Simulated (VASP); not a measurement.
# Which axis? Three views of NiO

NiO, trigonal, space group R3̄m (No. 166), a = 2.897 Å and c = 7.036 Å. This is the relaxed structure, by PBEsol in VASP.

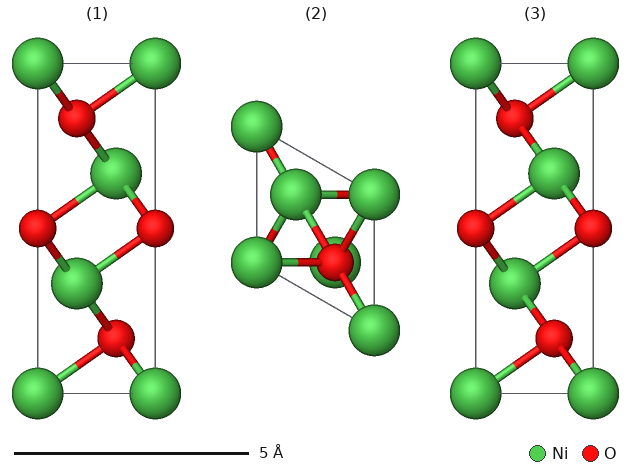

**Which panel looks down c?** Panel (2). Down c the outline of a hexagonal cell is a rhombus with angles of 60° and 120°, 2.90 Å on a side. The other two show rectangles of 2.51 by 7.04 Å, since a and b make an angle of 120° and so one of them is seen foreshortened.

Atoms that lie behind one another merge in such a view: the 16 balls drawn show at 10 places down a, 10 places down b and 6 places down c.

Cost of the run (VASP, cell relaxation, PBEsol, spin-polarised, NiO, 4 atoms, k-mesh 8×8×8, cutoff 400 eV): 30 s of wall time on 8 MPI ranks of Intel Xeon Platinum 8488C (Sapphire Rapids), shared host.
